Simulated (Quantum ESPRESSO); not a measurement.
**Near-edge structure at the O K edge of LaGaO3 (Pm-3m)**

What does one-electron theory with a core hole give for the O K edge of LaGaO3 (Pm-3m)?

Main program and level: Quantum ESPRESSO 7.5; X-ray absorption near-edge structure, plane-wave PAW LDA, one-electron final states by a Lanczos continued fraction, without spin-orbit coupling.

## 1. The starting structure

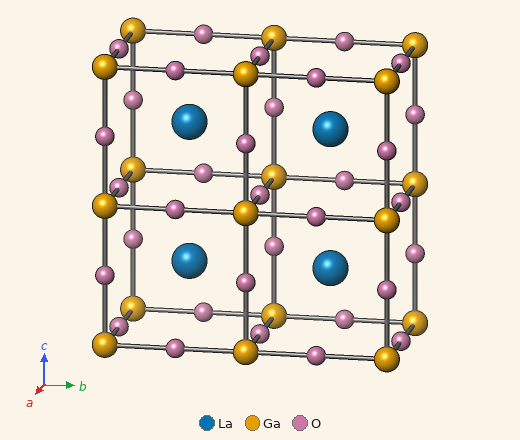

Start, viewed slightly off an axis; lanthanum blue, gallium orange, oxygen pink. 1×2×2 cells are drawn. Some periodic images of atoms are drawn too.

## 2. The field without a hole

The ground state comes first: it tells whether the system has a gap, which decides how the excited electron is treated.

The PAW data sets are made with ld1.x, with reconstruction data.

Contents of scf.in:

```
&control
   calculation='scf', prefix='x', pseudo_dir='../pp', outdir='tmp', tprnfor=.true.
/
&system
   ibrav=0, nat=5, ntyp=4, nbnd=26
   ecutwfc=75, ecutrho=560
   occupations='smearing', smearing='mv', degauss=0.015
/
&electrons
   conv_thr=5.0e-08, electron_maxstep=120
   mixing_beta=0.5
/
ATOMIC_SPECIES
La 1.0 La.lda-spfn-kjpaw.UPF
Ga 1.0 Ga.lda-dnl-kjpaw.UPF
O3 1.0 O.lda-n-kjpaw.UPF
O 1.0 O.lda-n-kjpaw.UPF
CELL_PARAMETERS angstrom
  3.91345600 0.00000000 0.00000000
  0.00000000 3.91345600 0.00000000
  0.00000000 0.00000000 3.91345600
ATOMIC_POSITIONS crystal
La   0.50000000 0.50000000 0.50000000
Ga   0.00000000 0.00000000 0.00000000
O3   0.50000000 0.00000000 0.00000000
O    0.00000000 0.00000000 0.50000000
O    0.00000000 0.50000000 0.00000000
K_POINTS automatic
7 7 7 0 0 0
```

Launch:

```bash
$ OMP_NUM_THREADS=1 mpirun --oversubscribe --bind-to none -np 4 pw.x -nk 4 -in scf.in > scf.out
```

What it wrote:

```text
     [... banner and references ...]
using ibrav=0 with symmetry is DISCOURAGED, use correct ibrav instead

     G-vector sticks info
     --------------------

     Using Slab Decomposition

     bravais-lattice index     =            0
     lattice parameter (alat)  =       7.3954  a.u.
     unit-cell volume          =     404.4622 (a.u.)^3
     number of atoms/cell      =            5
     number of atomic types    =            4
     number of electrons       =        42.00
     number of Kohn-Sham states=           26
     kinetic-energy cutoff     =      75.0000  Ry
     charge density cutoff     =     560.0000  Ry
     scf convergence threshold =      5.0E-08
     mixing beta               =       0.5000
     number of iterations used =            8  plain     mixing
     Exchange-correlation= SLA  PZ   NOGX NOGC
                           (   1   1   0   0   0   0   0)

     celldm(1)=   7.395360  celldm(2)=   0.000000  celldm(3)=   0.000000
     celldm(4)=   0.000000  celldm(5)=   0.000000  celldm(6)=   0.000000

     crystal axes: (cart. coord. in units of alat)
               a(1) = (   1.000000   0.000000   0.000000 )
               a(2) = (   0.000000   1.000000   0.000000 )
               a(3) = (   0.000000   0.000000   1.000000 )

     reciprocal axes: (cart. coord. in units 2 pi/alat)
               b(1) = (  1.000000  0.000000  0.000000 )
               b(2) = (  0.000000  1.000000  0.000000 )
               b(3) = (  0.000000  0.000000  1.000000 )

     PseudoPot. #1 for La:     Pseudo is Projector augmented-wave + core cor, Zval = 11.0

     PseudoPot. #2 for Ga:     Pseudo is Projector augmented-wave + core cor, Zval = 13.0

     ../pp/O.lda-n-kjpaw.UPF
     Pseudo is Projector augmented-wave + core cor, Zval =  6.0
     Shape of augmentation charge: PSQ
     Using radial grid of 1095 points,  4 beta functions with:
                l(1) =   0
                l(2) =   0
                l(3) =   1
                l(4) =   1
     Q(r) pseudized with 0 coefficients

     ../pp/O.lda-n-kjpaw.UPF
     Pseudo is Projector augmented-wave + core cor, Zval =  6.0
     Shape of augmentation charge: PSQ
     Using radial grid of 1095 points,  4 beta functions with:
                l(1) =   0
                l(2) =   0
                l(3) =   1
                l(4) =   1
     Q(r) pseudized with 0 coefficients

     atomic species   valence    mass     pseudopotential
     La               11.00     1.00000     La( 1.00)
     Ga               13.00     1.00000     Ga( 1.00)
     O3                6.00     1.00000     O ( 1.00)
     O                 6.00     1.00000     O ( 1.00)

     16 Sym. Ops., with inversion, found

   Cartesian axes

     site n.     atom                  positions (alat units)
         1        La     tau(   1) = (   0.5000000   0.5000000   0.5000000  )
         2        Ga     tau(   2) = (   0.0000000   0.0000000   0.0000000  )
         3        O3     tau(   3) = (   0.5000000   0.0000000   0.0000000  )
         4        O      tau(   4) = (   0.0000000   0.0000000   0.5000000  )
         5        O      tau(   5) = (   0.0000000   0.5000000   0.0000000  )

     number of k points=    40  Marzari-Vanderbilt smearing, width (Ry)=  0.0150
                       cart. coord. in units 2pi/alat
        k(    1) = (   0.0000000   0.0000000   0.0000000), wk =   0.0058309
        k(    2) = (   0.0000000   0.0000000   0.1428571), wk =   0.0233236
        k(    3) = (   0.0000000   0.0000000   0.2857143), wk =   0.0233236
        k(    4) = (   0.0000000   0.0000000   0.4285714), wk =   0.0233236
        k(    5) = (   0.0000000   0.1428571   0.1428571), wk =   0.0233236
[...]
k(   38) = (   0.4285714   0.4285714   0.1428571), wk =   0.0932945
        k(   39) = (   0.4285714   0.2857143   0.2857143), wk =   0.0466472
        k(   40) = (   0.4285714   0.4285714   0.2857143), wk =   0.0932945

[...]
total energy              =    -840.39990947 Ry
     estimated scf accuracy    <       0.40909575 Ry

     iteration #  3     ecut=    75.00 Ry     beta= 0.50
     Davidson diagonalization with overlap
     ethr =  9.74E-04,  avg # of iterations =  2.0

     total energy              =    -840.41308099 Ry
     estimated scf accuracy    <       0.05970048 Ry

     iteration #  4     ecut=    75.00 Ry     beta= 0.50
     Davidson diagonalization with overlap
     ethr =  1.42E-04,  avg # of iterations =  5.2

     total energy              =    -840.46808047 Ry
     estimated scf accuracy    <       0.08937427 Ry

     iteration #  5     ecut=    75.00 Ry     beta= 0.50
     Davidson diagonalization with overlap
     ethr =  1.42E-04,  avg # of iterations =  1.6

     total energy              =    -840.45816301 Ry
     estimated scf accuracy    <       0.03201717 Ry

[...]
c_bands:  1 eigenvalues not converged
[...]
c_bands:  1 eigenvalues not converged
[...]
total energy              =    -840.47293976 Ry
[...]
iteration # 27     ecut=    75.00 Ry     beta= 0.50
     Davidson diagonalization with overlap
     ethr =  1.33E-10,  avg # of iterations =  5.6

     total energy              =    -840.47293966 Ry
     estimated scf accuracy    <       0.00000034 Ry

     iteration # 28     ecut=    75.00 Ry     beta= 0.50
     Davidson diagonalization with overlap
     ethr =  1.33E-10,  avg # of iterations =  5.3

     total energy              =    -840.47293967 Ry
     estimated scf accuracy    <       0.00000005 Ry

     iteration # 29     ecut=    75.00 Ry     beta= 0.50
     Davidson diagonalization with overlap
     ethr =  1.21E-10,  avg # of iterations =  6.0

     End of self-consistent calculation

          k = 0.0000 0.0000 0.0000 (  4385 PWs)   bands (ev):

   -19.7780  -6.7313  -5.3110  -5.3110  -3.2620  -3.2620  -3.2620  -1.4543
    -1.4543  -1.4543  -0.4246  -0.4246   6.5145   6.5145   6.5145   9.6773
     9.6773   9.6773  10.7022  10.7022  10.7022  14.2341  14.2341  14.2841
    15.0772  15.2719

          k = 0.0000 0.0000 0.1429 (  4449 PWs)   bands (ev):

   -19.7670  -6.7660  -5.3822  -5.3030  -3.2448  -3.2448  -3.0968  -1.4540
    -1.4533  -1.4533  -0.6156  -0.4221   6.4963   6.4963   6.6021   9.4209
[...]
15.0579  15.2425

          k = 0.0000 0.0000 0.2857 (  4432 PWs)   bands (ev):

[...]
15.1901  15.1903

          k = 0.0000 0.0000 0.4286 (  4428 PWs)   bands (ev):

[...]
15.1636  15.1636

          k = 0.0000 0.1429 0.1429 (  4435 PWs)   bands (ev):

[...]
15.1807  15.4124

[...]
k = 0.4286 0.4286 0.1429 (  4435 PWs)   bands (ev):

[...]
15.1286  15.1861

          k = 0.4286 0.2857 0.2857 (  4437 PWs)   bands (ev):

[...]
15.0664  15.1805

          k = 0.4286 0.4286 0.2857 (  4463 PWs)   bands (ev):

   -19.6466  -5.8797  -5.5998  -5.3906  -3.5508  -3.3163  -3.1538  -1.7639
    -1.5385  -1.4815  -1.4530  -1.4474   3.3896   8.2008   8.7997   8.8148
     9.5055  10.2200  10.4501  10.7364  10.8787  14.9237  14.9264  15.0244
    15.0875  15.2256

     the Fermi energy is    12.5754 ev

!    total energy              =    -840.47293968 Ry
     total all-electron energy =    -21306.077039 Ry
     estimated scf accuracy    <          1.9E-10 Ry
     smearing contrib. (-TS)   =       0.00000000 Ry
     internal energy E=F+TS    =    -840.47293968 Ry

     The total energy is F=E-TS. E is the sum of the following terms:
     one-electron contribution =    -111.56831671 Ry
     hartree contribution      =      94.94785021 Ry
     xc contribution           =    -137.17306088 Ry
     ewald contribution        =    -237.98673365 Ry
     one-center paw contrib.   =    -448.69267865 Ry

     convergence has been achieved in  29 iterations

     Forces acting on atoms (cartesian axes, Ry/au):

     atom    1 type  1   force =     0.00000000    0.00000000    0.00000000
     atom    2 type  2   force =     0.00000000    0.00000000    0.00000000
     atom    3 type  3   force =     0.00000000    0.00000000    0.00000000
     atom    4 type  4   force =     0.00000000    0.00000000    0.00000000
     atom    5 type  4   force =     0.00000000    0.00000000    0.00000000

     Total force =     0.000000     Total SCF correction =     0.000000

     XML data file, charge density, pseudopotentials, collected wavefunctions

=------------------------------------------------------------------------------=
   JOB DONE.
=------------------------------------------------------------------------------=
```

Run time: 99 s. Hardware: 4 MPI ranks of Arm Neoverse V1, shared host; peak memory 0.34 GiB.

Absorbing atoms carry a label of their own (element plus a letter or digit), as the spectrum program needs them as separate species.

The mesh shows a gap of 3.34 eV, so the hole is first treated in a charged cell, without the excited electron.

## 3. Spectrum without a core hole, O atom 3

This cheap baseline ignores the attraction of the hole: it shows the absorber's empty states as they are in the ground state.

The absorber has 2 Ga at 1.96 Å (linear, site symmetry 4/mmm).

Contents of xspectra.in:

```
&input_xspectra
   calculation='xanes_dipole', edge='K'
   prefix='x', outdir='tmp', xiabs=3, xe0=12.5637
   xonly_plot=.false., x_save_file='xanes.sav'
   xniter=3000, xcheck_conv=20, xerror=0.005
   xcoordcrys=.false., xepsilon(1)=1, xepsilon(2)=0, xepsilon(3)=0
/
&plot
   xnepoint=413, xemin=-10, xemax=45, terminator=.true., cut_occ_states=.true.
   xgamma=0.4
/
&pseudos
   filecore='../O.wfc'
/
&cut_occ
   cut_desmooth=0.1, cut_stepl=0.05, cut_stepu=0.05, cut_ierror=1e-5
/
6 6 6 0 0 0
```

Launch:

```bash
$ OMP_NUM_THREADS=1 mpirun --oversubscribe --bind-to none -np 4 xspectra.x -nk 4 -in xspectra.in > xspectra.out
```

What it wrote:

```text
     [... banner and references ...]
Reading input_file

     calculation: xanes_dipole

     xepsilon  [cartesian coordinates]:   1.000000   0.000000   0.000000

     xonly_plot: FALSE
        => complete calculation: Lanczos + spectrum plot

     filecore (core-wavefunction file): ../O.wfc

     main plot parameters:
        cut_occ_states: TRUE
        gamma_mode:  constant
        -> using xgamma [eV]:  0.40
        xemin [eV]: -10.00
        xemax [eV]:  45.00
        xnepoint:  413
        xe0 [eV]:  12.563700 (energy zero read in input file)

[...]
Results of STEP 1 successfully written in x_save_file
     x_save_file name:
     ->  xanes.sav
     x_save_file version:  2

     ... End STEP 1 ...

     ... Begin STEP 2 ...

     The spectrum is calculated using the following parameters:
        xe0 [eV]:   12.5637
        the occupied states are elimintate from the spectrum
        xemin [eV]: -10.00
        xemax [eV]:  45.00
        xnepoint:  413
        constant broadening parameter [eV]:    0.400
        Core level energy [eV]:  -543.1
         (from electron binding energy of neutral atoms in X-ray data booklet)

     Cross-section successfully written in xanes.dat

     ... End STEP 2 ...

                                END JOB XSpectra
```

Run time: 1.8 min. Hardware: 4 MPI ranks; peak memory 0.29 GiB; 7.2 min of CPU time.

The O K spectrum, O atom 3, no core hole (energy from the lowest empty level; intensity scaled to a mean of 1 over the first 20 eV; the points at xe0, where the cut of filled states can leave a spike, are interpolated):

```tsv
E (eV)	intensity
-2.0	0.05
-0.5	0.10
1.0	0.61
2.5	1.14
4.0	2.14
5.5	0.79
7.0	0.74
8.5	1.18
10.0	1.68
11.5	1.47
13.0	1.19
14.5	0.53
16.0	0.35
17.5	0.66
19.0	0.81
20.5	0.48
22.0	0.44
23.5	0.40
25.0	0.59
26.5	0.37
28.0	0.52
29.5	0.73
31.0	0.87
```

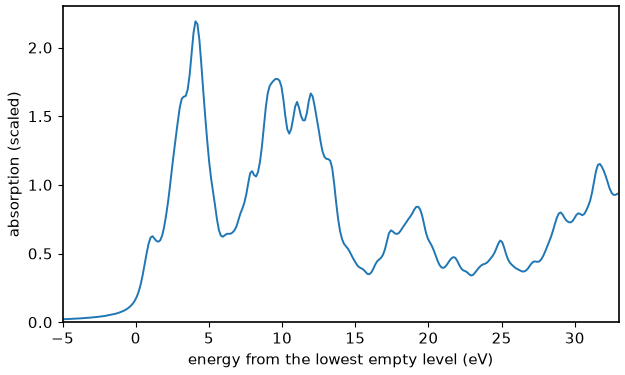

The O K edge, O atom 3, no core hole: main maxima at 4.1, 9.6 and 12.0 eV.

Main maxima below 24 eV (height): 4.1 eV (2.19), 9.6 eV (1.77), 11.0 eV (1.60), 12.0 eV (1.67), 19.3 eV (0.84) and 21.7 eV (0.47). A K edge sees empty p states on the absorber.

## 4. Another broadening

The final state's lifetime shortens with energy, so measured features broaden above the edge; the saved Lanczos coefficients are redrawn with a width that grows.

Contents of xspectra_plot.in:

```
&input_xspectra
   calculation='xanes_dipole', edge='K'
   prefix='x', outdir='tmp', xiabs=3, xe0=12.5637
   xonly_plot=.true., x_save_file='xanes.sav'
   xniter=3000, xcheck_conv=20, xerror=0.005
   xcoordcrys=.false., xepsilon(1)=1, xepsilon(2)=0, xepsilon(3)=0
/
&plot
   xnepoint=413, xemin=-10, xemax=45, terminator=.true., cut_occ_states=.true.
   gamma_mode='variable', gamma_energy(1)=4, gamma_energy(2)=25, gamma_value(1)=0.3, gamma_value(2)=2.5
/
&pseudos
   filecore='../O.wfc'
/
&cut_occ
   cut_desmooth=0.1, cut_stepl=0.05, cut_stepu=0.05, cut_ierror=1e-5
/
6 6 6 0 0 0
```

Launch:

```bash
$ OMP_NUM_THREADS=1 xspectra.x -in xspectra_plot.in > xspectra_plot.out
```

What it wrote:

```text
     [... banner and references ...]
Reading input_file
     -------------------------------------------------------------------------

     calculation: xanes_dipole

     xonly_plot: TRUE
        => only the spectrum plot

     main plot parameters:
        cut_occ_states: TRUE
        gamma_mode:  variable
        -> first, constant up to point ( 4.00, 0.30) [eV]
        -> then, linear up to point (25.00, 2.50) [eV]
        -> finally, constant up to xemax
        xemin [eV]: -10.00
        xemax [eV]:  45.00
        xnepoint:  413
[...]
xemin [eV]: -10.00
        xemax [eV]:  45.00
        xnepoint:  413
        energy-dependent broadening parameter:
         -> first, constant up to point ( 4.00, 0.30) [eV]
         -> then, linear up to point (25.00, 2.50) [eV]
         -> finally, constant up to xemax
        Core level energy [eV]:  -543.1
         (from electron binding energy of neutral atoms in X-ray data booklet)

     Cross-section successfully written in xanes.dat

     -------------------------------------------------------------------------
                                END JOB XSpectra
     -------------------------------------------------------------------------
[key lines of the parts left out:]
Fermi level [eV]:  10.8932
```

Wall time 4.9 s (1 MPI rank); peak memory 0.05 GiB.

With a Lorentzian half width 0.3 eV up to 4 eV, rising linearly to 2.5 eV at 25 eV (counted from xe0, 1.7 eV below the zero used here), the maxima are 1.0 eV (0.69), 4.1 eV (2.10) and 9.6 eV (1.48).

## 5. Supercell without a hole, the energy reference

The photon energy needs a difference of total energies, so the cell and mesh of the coming hole run are first run without a hole.

Contents of scf.in:

```
&control
   calculation='scf', prefix='x', pseudo_dir='../pp', outdir='tmp', tprnfor=.true.
/
&system
   ibrav=0, nat=10, ntyp=3, nbnd=46
   ecutwfc=75, ecutrho=560
   occupations='fixed'
/
&electrons
   conv_thr=1.0e-07, electron_maxstep=120
   mixing_beta=0.5
/
ATOMIC_SPECIES
La 1.0 La.lda-spfn-kjpaw.UPF
Ga 1.0 Ga.lda-dnl-kjpaw.UPF
O 1.0 O.lda-n-kjpaw.UPF
CELL_PARAMETERS angstrom
  3.91345600 0.00000000 3.91345600
  0.00000000 3.91345600 3.91345600
  -3.91345600 0.00000000 3.91345600
ATOMIC_POSITIONS crystal
La   0.25000000 0.50000000 0.75000000
La   0.75000000 0.50000000 0.25000000
Ga   0.00000000 0.00000000 0.00000000
Ga   0.50000000 0.00000000 0.50000000
O    0.25000000 0.00000000 0.75000000
O    0.75000000 0.00000000 0.25000000
O    0.25000000 0.00000000 0.25000000
O    0.75000000 0.00000000 0.75000000
O    0.75000000 0.50000000 0.75000000
O    0.25000000 0.50000000 0.25000000
K_POINTS automatic
5 5 5 0 0 0
```

Launch:

```bash
$ OMP_NUM_THREADS=1 mpirun --oversubscribe --bind-to none -np 4 pw.x -nk 4 -in scf.in > scf.out
```

What it wrote:

```text
     [... banner and references ...]
[banner, memory and clock lines left out]
Found identity + ( -0.5000  0.0000  0.5000) symmetry
     This is a supercell, fractional translations are disabled
     using ibrav=0 with symmetry is DISCOURAGED, use correct ibrav instead

     G-vector sticks info

     bravais-lattice index     =            0
     lattice parameter (alat)  =      10.4586  a.u.
     unit-cell volume          =     808.9245 (a.u.)^3
     number of atoms/cell      =           10
[...]
atom    2 type  1   force =    -0.00000000    0.00000000   -0.00000000
     atom    3 type  2   force =     0.00000000    0.00000000    0.00000000
[...]
atom    9 type  3   force =     0.00000000    0.00000008    0.00000000
     atom   10 type  3   force =     0.00000000   -0.00000008    0.00000000

     Total force =     0.000000     Total SCF correction =     0.000007
     SCF correction compared to forces is large: reduce conv_thr to get better values

     XML data file, charge density, pseudopotentials, collected wavefunctions
[key lines of the parts left out:]
!    total energy              =   -1680.94587443 Ry
convergence has been achieved in  37 iterations
```

Elapsed: 3.3 min, on 4 MPI ranks; peak memory 0.6 GiB.

Reference energy: -579767.892 eV with the cores included.

[end of part 1 of 4]

[Banner, clock and machine lines of the logs are left out without a mark of their own.]

[Logs are printed without paths, hosts, clocks, repeated set-up lines and the standing remarks that a program may print on its own settings, such as how far it seeks lower states.]

[Hosts, paths, dates, database ids (printed as entryN), source tags and the programs' standing remarks are cut or masked in the printed files.]

[Lists of maxima count a maximum above −3 eV only where it reaches 4 % of the highest in the window and stands out from its surroundings by 2 % of it (1.5 % where it reaches 55 %); shoulders and weaker maxima are passed over, and of the rest the first, up to two pre-edge ones and the few strongest are named.]
